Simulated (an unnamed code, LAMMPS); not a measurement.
## A frame of liquid ZrO2 from 3073 K, run at 900 K (126 atoms): a short ab initio trajectory

Wanted: a short trajectory of a frame of liquid ZrO2 from 3073 K, run at 900 K (126 atoms) with its pair distributions.

Main program and level: unnamed code; Kohn-Sham DFT, PBE, PAW (set soft_2), plane waves.

## 1. Set-up

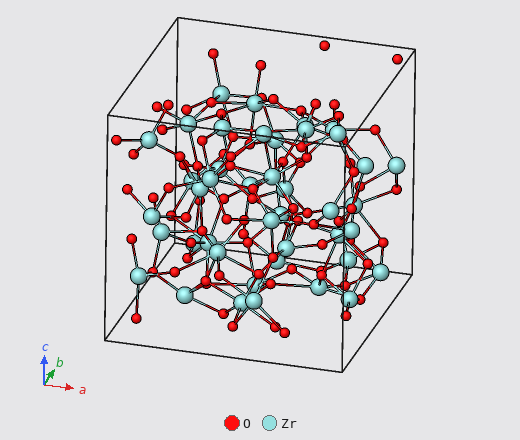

Start, viewed slightly off an axis; oxygen red, zirconium light teal. Bonds to atoms that aren't drawn are left out. Some periodic images of atoms are drawn too.

The cell holds 126 atoms: 84 O and 42 Zr. Cell: a = 12.282 Å, b = 12.282 Å, c = 12.282 Å, α = 90.0°, β = 90.0°, γ = 90.0°. 126 atoms (84 O, 42 Zr) placed at random at 4.46 g/cm³, melted at 4500 K for 20 ps at fixed volume with the Morse and Coulomb pair potential with partial charges (Pedone, Malavasi, Menziani, Cormack and Segre, J. Phys. Chem. B 110, 11780 (2006)). Snapshot at the end of a hold of 20 ps at 3073 K and zero pressure.

Limits known from the start: The network of bonds at the start is that of the classical potential that made the cell. The cell was made at 3073 K but the dynamics is set to 900 K: the trajectory isn't one at 3073 K. Only the Γ point is sampled, in a cell whose shortest periodic width is 12 Å.

## 2. Single point at the start

The forces at the start show how far the geometry lies from a minimum of this functional.

Input file input.yaml:

```yaml
crystal:
  lattice:
    - [12.28163, 0.0, 0.0]
    - [0.0, 12.28163, 0.0]
    - [0.0, 0.0, 12.28163]
  atoms:
    - { symbol: O, position: [0.05788, 0.51539, 0.82184] }
    - { symbol: O, position: [0.72915, 0.49771, 0.9372] }
    - { symbol: O, position: [0.41887, 0.3433, 0.6855] }
    - { symbol: O, position: [0.85943, 0.70711, 0.49919] }
    [... 116 atom lines left out ...]
    - { symbol: Zr, position: [0.82989, 0.51635, 0.36262] }
    - { symbol: Zr, position: [0.71218, 0.82332, 0.67937] }
    - { symbol: Zr, position: [0.10315, 0.92669, 0.04348] }
    - { symbol: Zr, position: [0.6752, 0.2829, 0.38253] }
    - { symbol: Zr, position: [0.1002, 0.13616, 0.24123] }
    - { symbol: Zr, position: [0.92934, 0.13372, 0.99126] }
kpoints:
  mp_grid: { grid: [1, 1, 1] }
hamiltonian:
  xc: pbe
scf:
  occupations: { method: gaussian, width: 0.05 }
output:
  forces: true
```

Launch:

```
dft run input.yaml --threads 4 --pin off --max-ram 8192MiB --backend cpu --events-out ev --progress --plain --runs-dir out
```

Wall time 41 s (4 threads of Arm Neoverse V2, shared host); peak memory 3 GiB; 2.6 min of CPU time.

The run gave:

* free energy: -223549.2769 eV
* free energy per atom: -1774.2006 eV/atom
* SCF cycles: 12
* r.m.s. force component: 1.488 eV/Å
* longest force: 6.662 eV/Å
* Fermi energy: 9.423 eV

The r.m.s. force component of 1.5 eV/Å sets the starting point.

Neighbours are counted within 2.88 Å (O-Zr).

Length of the force by element and coordination:

| element | coordination | atoms | mean length of the force (eV/Å) | spread | least | most |
| --- | --- | --- | --- | --- | --- | --- |
| O | all | 84 | 1.90 | 0.951 | 0.275 | 5.98 |
| O | 2 | 7 | 2.18 | 1.19 | 0.642 | 3.87 |
| O | 3 | 66 | 1.88 | 0.795 | 0.275 | 4.07 |
| O | 4 | 11 | 1.84 | 1.47 | 0.493 | 5.98 |
| Zr | all | 42 | 3.02 | 1.34 | 0.804 | 6.66 |
| Zr | 5 | 5 | 3.02 | 0.953 | 1.94 | 4.50 |
| Zr | 6 | 28 | 3.01 | 1.43 | 1.23 | 6.66 |
| Zr | 7 | 9 | 3.04 | 1.21 | 0.804 | 5.35 |

## 3. Dynamics started at 900 K

A Nosé–Hoover thermostat steers the temperature while disturbing the dynamics little. The time step is 1.0 fs.

Edit input.yaml of step 2 so:

```diff
@@ -15 +15,8 @@
   forces: true
+md:
+  timestep: 1.0
+  n_steps: 80
+  ensemble: nvt_nose_hoover
+  temperature: 900
+  initial_velocities: maxwell_boltzmann
+  seed: 1369
```

The job ended after 30 min (4 threads; peak memory 3.3 GiB).

The program notes that it switched symmetry off.

Rows from the run:

| time (fs) | T (K) | potential (meV/atom) | conserved (meV/atom) |
| --- | --- | --- | --- |
| 0.0 | 900 | 0.0 | 0.00 |
| 5.0 | 947 | -6.0 | -0.02 |
| 11.0 | 1189 | -37.2 | -0.09 |
| 16.0 | 1345 | -57.6 | -0.11 |
| 21.0 | 1401 | -65.6 | -0.08 |
| 27.0 | 1433 | -71.4 | -0.07 |
| 32.0 | 1472 | -78.4 | -0.08 |
| 37.0 | 1508 | -85.7 | -0.10 |
| 43.0 | 1479 | -86.0 | -0.10 |
| 48.0 | 1407 | -80.3 | -0.08 |
| 53.0 | 1359 | -77.9 | -0.07 |
| 59.0 | 1378 | -84.7 | -0.09 |
| 64.0 | 1421 | -93.8 | -0.12 |
| 69.0 | 1417 | -96.7 | -0.11 |
| 75.0 | 1360 | -93.2 | -0.10 |
| 80.0 | 1314 | -90.1 | -0.10 |

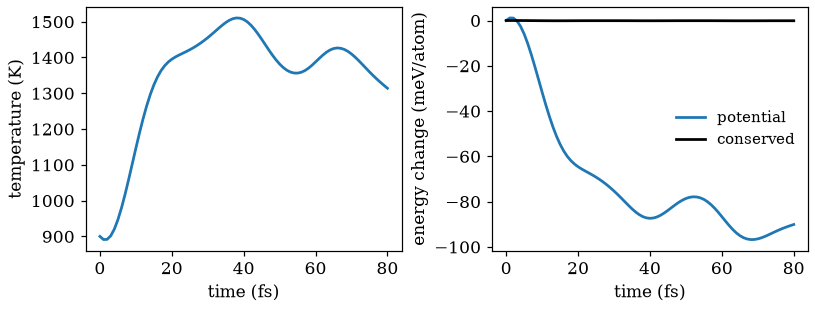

Temperature and energies against time.

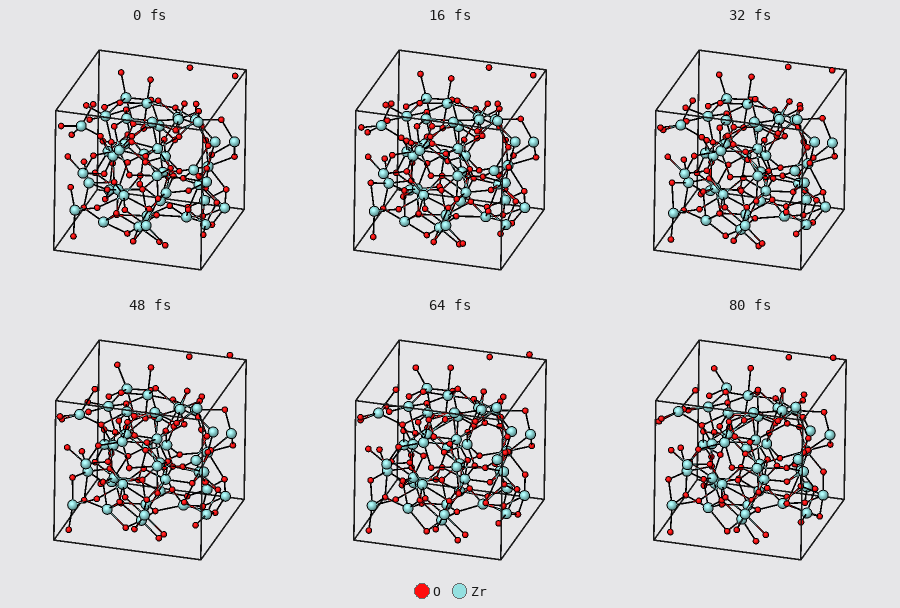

6 frames of the run. Bonds to atoms that aren't drawn are left out.

Mean square displacement from the first frame to the last: O 0.27 Å², Zr 0.15 Å².

The mean square displacement by time lag:

| time lag (fs) | O (Å²) | Zr (Å²) |
| --- | --- | --- |
| 1.0 | 2.0e-4 | 4.1e-5 |
| 5.0 | 0.00490 | 0.00105 |
| 9.0 | 0.0155 | 0.00340 |
| 14.0 | 0.0357 | 0.00819 |
| 18.0 | 0.0555 | 0.0134 |
| 22.0 | 0.0769 | 0.0198 |
| 27.0 | 0.103 | 0.0293 |
| 31.0 | 0.123 | 0.0378 |
| 35.0 | 0.141 | 0.0471 |
| 40.0 | 0.161 | 0.0594 |

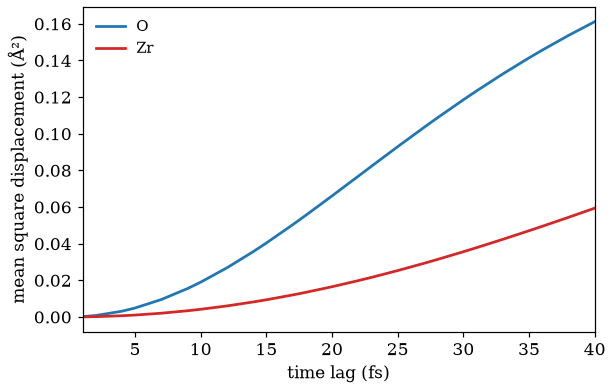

Mean square displacement, plotted against time lag.

Over the second half of 80 fs the temperature averages 1398 K, falling from about 1455 to 1356 K (means over the first and last quarter of that half). The conserved energy stays within 0.12 meV/atom. From first frame to last O has the largest mean square displacement, 0.27 Å² at the end; the farthest move is 1.20 Å. The mean temperature of 1398 K lies well off the 900 K of the input, so the thermostat hasn't yet brought the run to equilibrium. The count of bonds goes from 261 in the first frame to 260 in the last, by one set of cutoffs: 9 pairs passed out of them and 8 came within. The run spans 0.08 ps, too short for its means to be equilibrium values.

## 4. Local order late in the run

The g(r) is a mean over the second half; what follows it is taken at the last frame.

Bonds before and after, by the cutoffs listed below:

| pair | bonds before | bonds after | mean before (Å) | mean after (Å) | spread before (Å) | spread after (Å) |
| --- | --- | --- | --- | --- | --- | --- |
| O-Zr | 261 | 260 | 2.233 | 2.216 | 0.231 | 0.222 |

Density 4.64 g/cm³, 14.70 Å³ an atom.

Mean of 15 frames. Pair distribution functions g(r), in bins of 0.2 Å:

| r (Å) | total | O-O | O-Zr | Zr-Zr |
| --- | --- | --- | --- | --- |
| 1.70 | 0.01 | 0.00 | 0.03 | 0.00 |
| 1.90 | 0.88 | 0.00 | 1.99 | 0.00 |
| 2.10 | 2.36 | 0.00 | 5.32 | 0.00 |
| 2.30 | 1.24 | 0.14 | 2.66 | 0.00 |
| 2.50 | 0.82 | 1.07 | 0.77 | 0.00 |
| 2.70 | 1.12 | 2.10 | 0.41 | 0.00 |
| 2.90 | 0.93 | 1.84 | 0.24 | 0.04 |
| 3.10 | 0.93 | 1.68 | 0.28 | 0.57 |
| 3.30 | 0.95 | 1.38 | 0.27 | 1.89 |
| 3.50 | 0.99 | 1.08 | 0.47 | 2.75 |
| 3.70 | 0.93 | 0.83 | 0.76 | 1.98 |
| 3.90 | 1.01 | 0.78 | 0.92 | 2.34 |
| 4.10 | 1.02 | 0.85 | 1.14 | 1.23 |
| 4.30 | 0.92 | 0.76 | 1.19 | 0.51 |
| 4.50 | 0.93 | 0.71 | 1.27 | 0.48 |
| 4.70 | 0.98 | 0.73 | 1.33 | 0.55 |
| 4.90 | 1.04 | 0.83 | 1.34 | 0.65 |
| 5.10 | 1.08 | 1.09 | 1.17 | 0.66 |
| 5.30 | 1.12 | 1.23 | 1.12 | 0.65 |
| 5.50 | 1.04 | 1.17 | 0.97 | 0.80 |
| 5.70 | 0.99 | 1.17 | 0.84 | 0.82 |
| 5.90 | 0.96 | 1.09 | 0.81 | 1.04 |

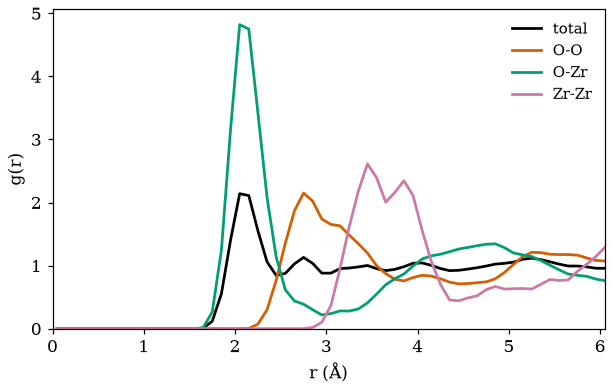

Pair distribution functions, lightly smoothed.

Bonds by pair of elements; cutoffs follow the first minimum of g(r), held within bounds set by covalent radii, and pairs that aren't listed don't count as bonded:

| pair A-B | cutoff (Å) | bonds | mean length (Å) | spread (Å) | shortest (Å) | B about A | A about B |
| --- | --- | --- | --- | --- | --- | --- | --- |
| O-Zr | 2.98 | 260 | 2.22 | 0.222 | 1.80 | 3.10 | 6.19 |

How many atoms have how many bonded neighbours:

| element | mean | 2 | 3 | 4 | 5 | 6 | 7 |
| --- | --- | --- | --- | --- | --- | --- | --- |
| O | 3.10 | 5 | 66 | 13 | 0 | 0 | 0 |
| Zr | 6.19 | 0 | 0 | 0 | 5 | 24 | 13 |

Bond angles (no mean is given where the spread exceeds 20°):

| angle | count | mean (°) | spread (°) |
| --- | --- | --- | --- |
| O-Zr-O | 683 | - | - |
| Zr-O-Zr | 281 | 113 | 18.4 |

Bond length by coordination (bonds to H left out):

| element | coordination | atoms | mean bond length (Å) |
| --- | --- | --- | --- |
| O | 2 | 5 | 2.09 |
| O | 3 | 66 | 2.19 |
| O | 4 | 13 | 2.36 |
| Zr | 5 | 5 | 2.14 |
| Zr | 6 | 24 | 2.18 |
| Zr | 7 | 13 | 2.29 |

For some of the pairs, g(r) has its first main peak near 2.8 Å (O-O) and 2.1 Å (O-Zr). Counting bonds as in the table, 79 % of O atoms have 3 and 57 % of Zr atoms have 6 bonded neighbours. Bonds at O atoms with 2 neighbours average 2.09 Å, against 2.36 Å at those with 4.

## 5. Single point at the last frame

The last frame is solved again with fuller output, to read the electronic structure of a thermally displaced geometry.

Input file input.yaml:

```yaml
crystal:
  lattice:
    - [12.28163, 0.0, 0.0]
    - [0.0, 12.28163, 0.0]
    - [0.0, 0.0, 12.28163]
  atoms:
    - { symbol: O, position: [0.06154, 0.44555, 0.75385] }
    - { symbol: O, position: [0.71673, 0.50205, 0.95632] }
    - { symbol: O, position: [0.43219, 0.37431, 0.64033] }
    - { symbol: O, position: [0.84122, 0.68806, 0.46606] }
    [... 116 atom lines left out ...]
    - { symbol: Zr, position: [0.84149, 0.52375, 0.3903] }
    - { symbol: Zr, position: [0.71801, 0.81971, 0.67506] }
    - { symbol: Zr, position: [0.14434, 0.91967, 0.02828] }
    - { symbol: Zr, position: [0.65514, 0.30439, 0.39597] }
    - { symbol: Zr, position: [0.08522, 0.12164, 0.20908] }
    - { symbol: Zr, position: [0.91224, 0.13388, 0.02392] }
kpoints:
  mp_grid: { grid: [1, 1, 1] }
hamiltonian:
  xc: pbe
scf:
  occupations: { method: gaussian, width: 0.05 }
output:
  forces: true
  stress: true
  populations: true
  dos:
    method: { smearing: { sigma: 0.08 } }
    de: 0.1
    projected: { site_lists: { O: [O], Zr: [Zr] } }
  eigenvalues: true
  write_density: true
  write_potential: true
  volumetric_format: npy
```

Run time: 61 s. Hardware: 4 threads; peak memory 3.1 GiB.

The run gave:

| Item | Value |
| --- | --- |
| free energy | -223560.6282 eV |
| free energy per atom | -1774.2907 eV/atom |
| SCF cycles | 11 |
| pressure | -5.268 GPa |
| r.m.s. force component | 1.185 eV/Å |
| longest force | 5.344 eV/Å |
| Fermi energy | 9.053 eV |
| gap (highest filled to lowest empty level) | 1.933 eV |
| spilling of the projection | 0.004635 |

Neighbours are counted within 2.98 Å (O-Zr), the cutoffs taken from the dynamics.

Length of the force by element and coordination:

| element | coordination | atoms | mean length of the force (eV/Å) | spread | least | most |
| --- | --- | --- | --- | --- | --- | --- |
| O | all | 84 | 1.73 | 0.716 | 0.424 | 3.74 |
| O | 2 | 5 | 1.53 | 0.708 | 0.454 | 2.63 |
| O | 3 | 66 | 1.75 | 0.690 | 0.424 | 3.74 |
| O | 4 | 13 | 1.70 | 0.826 | 0.621 | 3.64 |
| Zr | all | 42 | 2.19 | 0.917 | 0.509 | 5.34 |
| Zr | 5 | 5 | 2.20 | 0.613 | 1.39 | 2.88 |
| Zr | 6 | 24 | 2.16 | 0.801 | 1.00 | 4.21 |
| Zr | 7 | 13 | 2.23 | 1.18 | 0.509 | 5.34 |

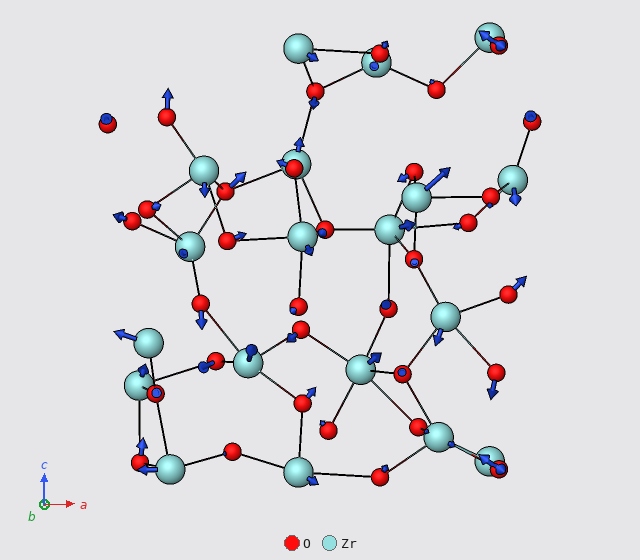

Forces as arrows; the longest in the cell is 5.34 eV/Å. Drawn is a slice 4 Å thick, seen along the normal of the ac plane. Bonds to atoms that aren't drawn are left out.

Löwdin charges by element and coordination (they lack the spilled electrons, 0.037 e an atom on average):

| element | coordination | atoms | mean charge (e) | spread | least | most |
| --- | --- | --- | --- | --- | --- | --- |
| O | all | 84 | -0.670 | 0.0411 | -0.769 | -0.584 |
| O | 2 | 5 | -0.665 | 0.0591 | -0.751 | -0.591 |
| O | 3 | 66 | -0.663 | 0.0373 | -0.743 | -0.584 |
| O | 4 | 13 | -0.706 | 0.0313 | -0.769 | -0.647 |
| Zr | all | 42 | 1.45 | 0.0433 | 1.36 | 1.54 |
| Zr | 5 | 5 | 1.49 | 0.0382 | 1.42 | 1.54 |
| Zr | 6 | 24 | 1.44 | 0.0401 | 1.36 | 1.53 |
| Zr | 7 | 13 | 1.46 | 0.0398 | 1.40 | 1.53 |

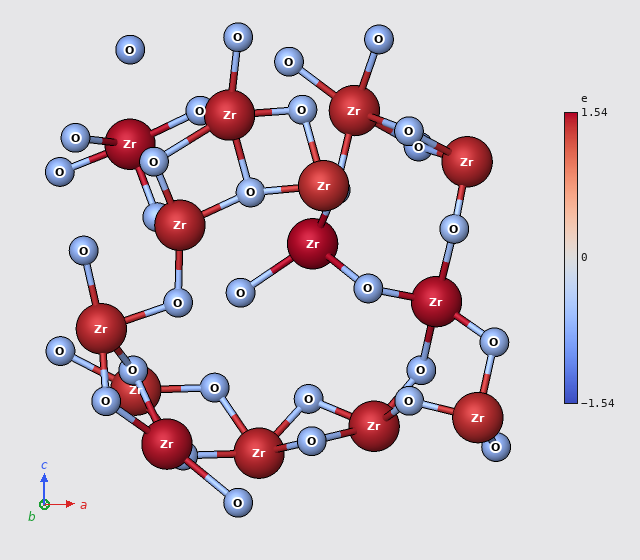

Atoms coloured by Löwdin charge. Drawn is a slice 4 Å thick, seen along the normal of the ac plane. Bonds to atoms that aren't drawn are left out.

Density of states as counts of states in windows of 1 eV (from the Fermi level), total and the larger projections:

| from (eV) | to (eV) | total | O p | Zr d |
| --- | --- | --- | --- | --- |
| -14 | -7 | 0.0 | 0.0 | 0.0 |
| -7 | -6 | 26.3 | 18.0 | 6.8 |
| -6 | -5 | 107.5 | 76.3 | 26.3 |
| -5 | -4 | 114.8 | 88.4 | 21.2 |
| -4 | -3 | 114.7 | 97.1 | 12.9 |
| -3 | -2 | 102.1 | 91.3 | 7.6 |
| -2 | -1 | 36.9 | 33.7 | 2.2 |
| -1 | 0 | 1.7 | 1.5 | 0.1 |
| 0 | 1 | 1.1 | 0.1 | 0.9 |
| 1 | 2 | 35.8 | 4.5 | 29.1 |
| 2 | 3 | 92.5 | 11.6 | 74.3 |
| 3 | 4 | 99.0 | 15.3 | 74.4 |

The curve was stored every 0.10 eV, coarse against its broadening of 0.08 eV, so these counts are rough.

Between -26 and -14 eV lie 168 more states.

The stored curve holds about 672 of the 1008 electrons; the rest, give or take the few that broadening carries across the Fermi level, lie in deeper levels below its range.

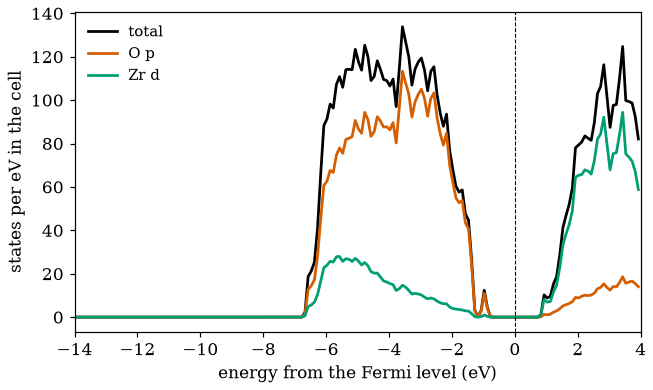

Total and projected density of states, with the broadening of the input.

The levels nearest the highest filled one (over half full), pooled over k-points and spins:

| level less the highest filled one (eV) | occupation |
| --- | --- |
| -0.602 | 2 |
| -0.538 | 2 |
| -0.507 | 2 |
| -0.464 | 2 |
| -0.421 | 2 |
| 0 | 2 |
| 1.93 | 0 |
| 2.15 | 0 |
| 2.27 | 0 |
| 2.38 | 0 |
| 2.45 | 0 |
| 2.48 | 0 |

Mean Löwdin charges: O -0.67, Zr +1.45 e (they miss 0.46 % of the electrons, so they add up to more than the cell's charge). The largest share in the top eV of filled states is O p (92 % of the projected weight), and in the lowest eV of empty states Zr d (83 % of the projected weight).

## 6. Results

| Item | Value |
| --- | --- |
| mean temperature, second half | 1398 K |
| temperature swing, second half | 46.19 K |
| slope of the conserved energy against time, by least squares | -0.7407 meV/atom/ps |
| free energy per atom | -1774.2907 eV/atom |
| pressure | -5.268 GPa |
| r.m.s. force component | 1.185 eV/Å |
| gap (highest filled to lowest empty level) | 1.933 eV |
| wall time of the 3 DFT runs | 32 min |

In words: Over the second half of 80 fs the temperature averages 1398 K, falling from about 1455 to 1356 K (means over the first and last quarter of that half). The conserved energy stays within 0.12 meV/atom. The mean temperature of 1398 K lies well off the 900 K of the input, so the thermostat hasn't yet brought the run to equilibrium. The count of bonds goes from 261 in the first frame to 260 in the last, by one set of cutoffs: 9 pairs passed out of them and 8 came within. The run spans 0.08 ps, too short for its means to be equilibrium values. Counting bonds as in the table, 79 % of O atoms have 3 and 57 % of Zr atoms have 6 bonded neighbours. Between filled and empty levels lie 1.93 eV (at Γ alone); a semilocal functional tends to put such gaps too low. In a disordered cell it changes from sample to sample and from frame to frame.

What to keep in mind: The network of bonds at the start is that of the classical potential that made the cell; in DFT 9 of its 261 bonded pairs passed out of the cutoffs and 8 came within them. The stress is far from hydrostatic: its diagonal is -4.3, -7.6, -4.0 GPa, compression counted positive. The pressure of -5.3 GPa is that of one thermal frame at a volume set beforehand, without the kinetic term.

[Logs are printed without paths, hosts, clocks, repeated set-up lines and the standing remarks that a program may print on its own settings, such as how far it seeks lower states.]

[Hosts, paths, dates, database ids (printed as entryN), source tags and the programs' standing remarks are cut or masked in the printed files.]
